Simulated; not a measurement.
# W_Si in SiO2 (P3_121), charge 0, part 2 of 2

How does the lattice of SiO2 (P3_121) respond to W_Si at charge 0, and which states lie at the filling edge? The model is a cell of 72 host atoms with 1 Si taken out and 1 W put in.

Plane-wave PAW DFT, r2SCAN; relaxation and single points of a defect supercell.

So far: The structure; Relaxation, r2SCAN.

## 2. Relaxation, r2SCAN (continued)

Level of this step: plane-wave PAW DFT, r2SCAN; relaxation of all atoms of a defect supercell; PAW set soft_1.

The steps of the relaxation:

```
step  energy less that of the first step (eV)  largest force component (eV/Å)
   1                                   0.0000                         14.1334
   2                                  -8.3612                          3.2803
   3                                 -10.5692                          0.9917
   4                                 -11.1517                          0.9462
   5                                 -11.3609                          1.0844
   6                                 -11.6529                          0.3898
   7                                 -11.6958                          0.2677
   8                                 -11.7007                          0.2027
   9                                 -11.7042                          0.0250
  10                                 -11.7042                          0.0253
  11                                 -11.7047                          0.0068
```

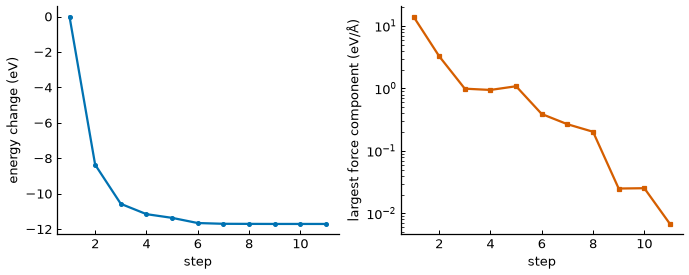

Energy and largest force along the relaxation.

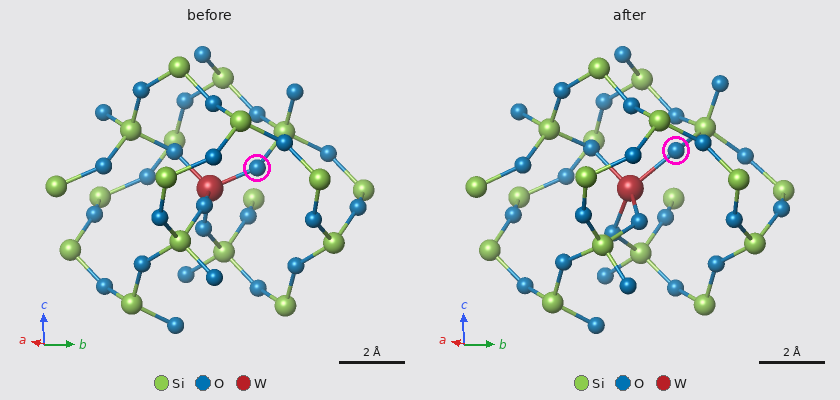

Before and after: the atoms that start within 5 Å of the centre. O14, which moves most, is ringed if it is among them.

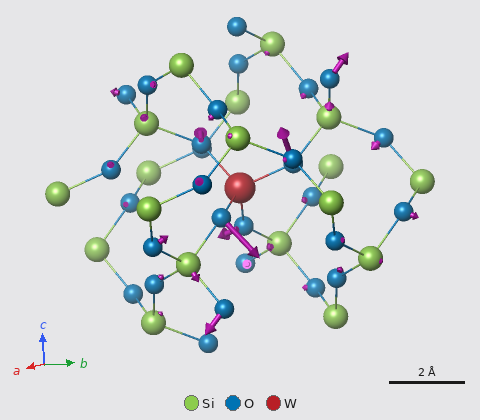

Displacements in the relaxation from the typed sites near the centre, exaggerated, the mean shift taken out; the longest in the cell stands for 0.69 Å.

The atoms that moved most (Å, from the sites as typed, ahead of the random displacement, the mean shift of all atoms taken out):

```
atom      dx      dy      dz  length
 O14   0.453   0.103   0.507   0.688
  O9  -0.136   0.445  -0.504   0.686
 O16  -0.295  -0.183   0.140   0.375
  O4  -0.009  -0.345  -0.141   0.373
 O35  -0.227   0.117   0.272   0.373
 O42   0.213  -0.136  -0.271   0.371
 O36   0.018   0.158   0.131   0.206
 O41   0.127   0.095  -0.131   0.206
```

The largest force component ends at 0.0068 eV/Å, within the tolerance of 0.02 eV/Å. The energy fell by 11.70 eV, counted from the randomly displaced start.

Neighbours of W10 at the end:

```
atom  distance (Å)
  O9         1.862
 O14         1.862
  O4         1.873
 O16         1.874
Si12         3.122
 Si2         3.123
Si30         3.135
Si38         3.135
```

## 3. Single point

Defect states can disperse in a cell of this size, so the energy is taken again at a 2×2×2 shifted mesh, on the relaxed structure. This run also reports how far each state near the gap is spread.

The sampling is now a 2×2×2 shifted mesh.

The input, q0.point/input.yaml:

```yaml
crystal:
  checkpoint: "../q0.relax_smeared.run"
  host: checkpoint
basis:
  ecutwfc: 500
  xc_grid: 2
hamiltonian:
  xc: r2scan
  pseudopotentials: { kind: paw, paw: { folder: soft_1 } }
kpoints:
  mp_grid: { grid: [2, 2, 2], shift: [0.5, 0.5, 0.5] }
scf:
  occupations: { method: fermi_dirac, width: 0.01 }
  max_iter: 80
output:
  forces: true
  eigenvalues: true
  charged_corrections:
    epsilon: [2.49, 2.49, 2.52]
    static_epsilon: [4.64, 4.64, 4.86]
    defect_position: [0.265514, 0.265514, 0.5]
  eigenstates: { localisation: true }
  populations: true
  band_densities: [{ bands: [v1, v1] }, { bands: [c1, c1] }]
  write_density: true
  write_potential: true
  volumetric_format: npy
  elf: true
checkpoint:
  read: "../q0.relax_smeared.run"
  write: "../q0.point.run"
  compress: false
  write_wavefunctions: false
  write_every: 100000
```

The run is started by

```
dft run input.yaml --threads 4 --pin off --max-ram 15073MiB --backend cpu --events-out ev --progress --plain --runs-dir out
```

Numbers of over 12 decimals in the logs are rounded to 6 here.

The program printed:

```text
[...]
crystal.checkpoint: the structure is that of <dir>, a `relax` run, at its step 11: its result, under r2scan at a charge of 0 e; 72 atoms read, 0 with a starting moment; crystal.structure_sha256 for this input is
[...]
Crystal: 72 atoms, lattice volume = 908.797 Å³
Basis set: ecut = 500 eV, 23025 PW (Γ), exchange–correlation on 144×144×160 points (8 copies of the dense FFT grid, shifted against one another)
Bands: 269, of which v1, the nominal top of the filled ones, is band 197 counted from 1 (196 counted from 0)
Symmetry: 1 space group operations
[...]
k-points: 4 of 8 (time reversal used)
[...]
Stability of the state it starts from, as read at its close in the unpolarized treatment: not read negative (Ritz values of 1 − χ₀K, real part plus size of imaginary part, from 0.93 to 1.0, by its mixing steps under no symmetry)
[...]
SCF iter   5: F=-52475.681867 eV  HF=-52475.681867 eV  |F-HF|=1.27e-9  |Δ(HF+E_count)|=   1.82e-9  Δρ=1.62e-6  dr2=2.23e-8  dr2_τ=2.75e-9  ethr=2.54e-11  ⟨swp⟩=13.8  Hψ=7747  notcnv=0
SCF 1 converged in 5 iterations: F = -52475.681867 eV  dr2 = 2.23e-8
[...]
SCF converged after 5 iterations
Free energy (F): -52475.681867 eV
[...]
Internal energy: -52475.681867 eV  (E = F + TS)
E sigma→0 (E₀):  -52475.681867 eV
Fermi energy:    6.886061 eV
[...]
--- Forces (eV/Å), atoms counted from 1 ---
  atom   1  Si    -0.00241994    -0.00306695    -0.00009262
  atom   2  Si    -0.00970567    -0.00553404    -0.00620429
  [... 1 atom left out ...]
  atom   4  O      0.00454904     0.00032271     0.00984602
  [... 4 atoms left out ...]
  atom   9  O     -0.00104476    -0.00198450     0.00210982
  atom  10  W      0.00239758     0.00758293    -0.00011122
  [... 1 atom left out ...]
  atom  12  Si     0.00097991    -0.00906937     0.00563630
  [... 1 atom left out ...]
  atom  14  O     -0.00156655    -0.00220472    -0.00360019
  atom  15  O     -0.00032535     0.00706832    -0.00416780
  atom  16  O      0.00178109     0.00272390    -0.01102200
  [... 13 atoms left out ...]
  atom  30  Si    -0.00661371    -0.00243020     0.00395591
  [... 7 atoms left out ...]
  atom  38  Si    -0.00101021    -0.00963210    -0.00199834
  [... 34 atoms left out ...]
  max |Σ_I F_I| component: 1.18e-3 eV/Å
--- Band table (eV) ---
[...]
[... further k-points left out ...]
--- Löwdin populations: 72 sites ---
  site symbol       q [e]
     0     Si      2.1988
     1     Si      2.2247
  [... 1 atom left out ...]
     3      O      6.6847
  [... 4 atoms left out ...]
     8      O      6.6789
     9      W     12.6220
  [... 1 atom left out ...]
    11     Si      2.2248
  [... 1 atom left out ...]
    13      O      6.6789
    14      O      6.7908
    15      O      6.6847
  [... 13 atoms left out ...]
    29     Si      2.2212
  [... 7 atoms left out ...]
    37     Si      2.2212
  [... 34 atoms left out ...]
  spilling = 0.013073 (of n_electrons = 394.000000)
--- Band densities, each state counted as filled ---
  window                                       electrons  max residual (eV)  cut levels
  bands: [v1, v1]                               2.000000             3.3e-9           0
  bands: [c1, c1]                               2.000000             1.7e-4           0
```

Elapsed: 2 min, on 4 threads of Arm Neoverse V1, shared host; peak memory 5.6 GiB.

Under r2SCAN at a 2×2×2 shifted mesh the largest force component on this structure is 0.01 eV/Å.

From eigenstates.tsv, first k-point; energies on the run's zero. The participation number counts the atoms that a state is spread over, of 72; bands count from 0.

```
spin  band  energy (eV)  occupation  participation  largest share on  share
both   191        2.118        2.00           33.5               O61   0.07
both   192        2.162        2.00           29.4               O25   0.08
both   193        2.182        2.00           40.5               O68   0.04
both   194        2.204        2.00           39.3               O49   0.04
both   195        2.242        2.00           41.8               O63   0.05
both   196        6.070        2.00            2.3               W10   0.65
both   197        7.705        0.00            2.6               W10   0.59
both   198        8.219        0.00            2.6               W10   0.60
both   199        8.258        0.00            2.5               W10   0.61
both   200        9.722        0.00           64.7               W10   0.04
both   201        9.910        0.00            9.4               W10   0.29
```

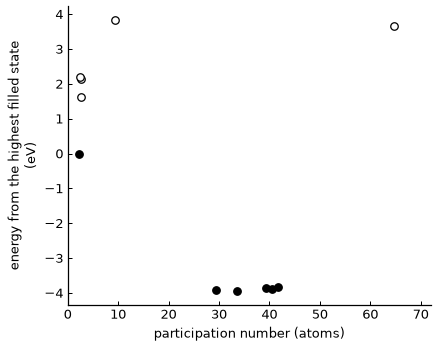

States next to the filling edge at the first k-point: energy against spread. Filled marks are occupied, open marks empty.

Under r2SCAN at the first k-point of a 2×2×2 shifted mesh, the highest filled state is spread over 2 of 72 atoms, and the lowest empty one, 1.64 eV above it, is spread over 3 of 72 atoms.

Valence electrons by atom (Löwdin), nearest atoms first, with the excess over far atoms of the same element, which can also hold differences between inequivalent host sites (the log counts sites from 0):

```
atom  distance from the centre (Å)  electrons  excess
 W10                          0.02     12.622       -
  O4                          1.86      6.685  -0.106
 O16                          1.86      6.685  -0.106
 O14                          1.88      6.679  -0.112
  O9                          1.88      6.679  -0.112
 Si2                          3.11      2.225   0.025
Si12                          3.11      2.225   0.025
Si30                          3.14      2.221   0.022
```

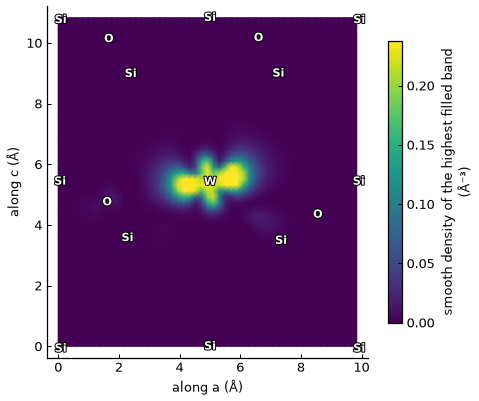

Smooth density of the highest filled band in the ac plane at fractional y = 0.266, through the centre, with atoms of Si and W and O within 0.45 Å of it.

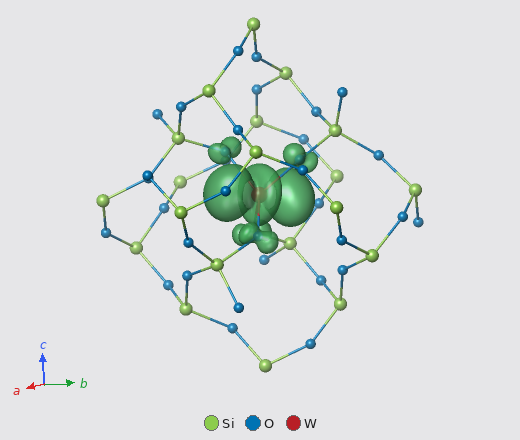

Surface of smooth density of the highest filled band = 0.05 Å⁻³, which holds about 70 % of the integral of its size. Atoms within 5.5 Å of the centre are drawn.

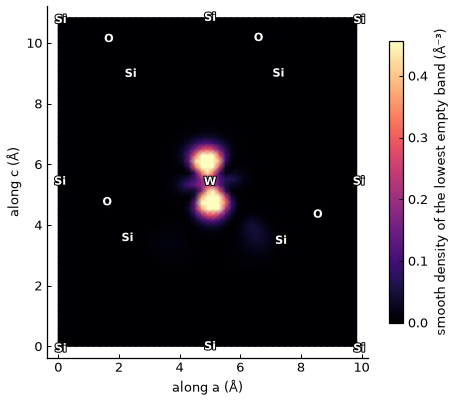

Smooth density of the lowest empty band in the ac plane at fractional y = 0.266, through the centre, with atoms of Si and W and O within 0.45 Å of it.

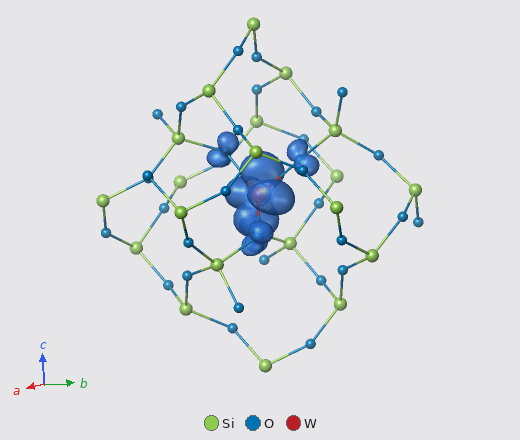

Surface of smooth density of the lowest empty band = 0.072 Å⁻³, which holds about 70 % of the integral of its size. Atoms within 5.5 Å of the centre are drawn.

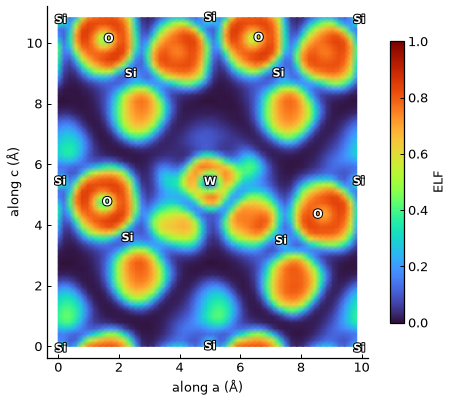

ELF in the ac plane at fractional y = 0.266, through the centre, with atoms of Si and W and O within 0.45 Å of it. It is the smooth field of the valence electrons, not physical close to the nuclei.

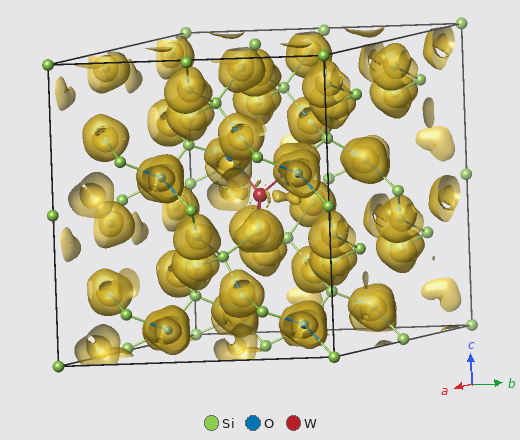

Surface of ELF = 0.78. Bonds to atoms that aren't drawn are left out.

## 4. Results

```yaml
charge: 0
total_moment: none, the run has no spin polarisation
energy_gained_in_the_first_finished_relaxation_of_this_state_as_set_up: 11.70 eV, from the randomly displaced start
largest_displacement_from_the_ideal_sites: 0.69 Å
neighbours_of_w10: O 1.86, O 1.86, O 1.87, O 1.87, Si 3.12, Si 3.12, Si 3.13, Si 3.14 Å
move_of_w10_off_its_site: 0.02 Å
highest_filled_state_at_the_first_k_point: spread over 2 of 72 atoms
lowest_empty_state_at_the_first_k_point: 1.64 eV above it, spread over 3 of 72 atoms
```

What this shows: At charge 0 the cell relaxes by 11.70 eV from its start (a figure that depends in part on that start) in its first finished relaxation; after the last one (r2SCAN) atoms stand up to 0.69 Å from the ideal sites; at the first k-point the highest filled state is spread over 2 of 72 atoms and the lowest empty one lies 1.64 eV above it. The energy fell by 11.705 eV from the randomly displaced start; against the sites as typed, O14 ends farthest off, by 0.69 Å, once the mean shift is taken out. Fixed occupations did not converge here, and a width of 0.01 eV did. Limits: r2SCAN makes the gap too small and tends to spread out bound carriers; spin–orbit coupling, which can matter with heavy atoms, is left out.

[Logs are printed without paths, hosts, clocks, repeated set-up lines and the standing remarks that a program may print on its own settings, such as how far it seeks lower states.]

[Hosts, paths, dates, database ids (printed as entryN), source tags and the programs' standing remarks are cut or masked in the printed files.]

[A defect's name tells the site on which it was built; relaxed atoms can leave that site.]

[For some hosts the program warned that the k-mesh of the response run may be too coarse for force constants and the static dielectric constant; such warnings are not shown here.]
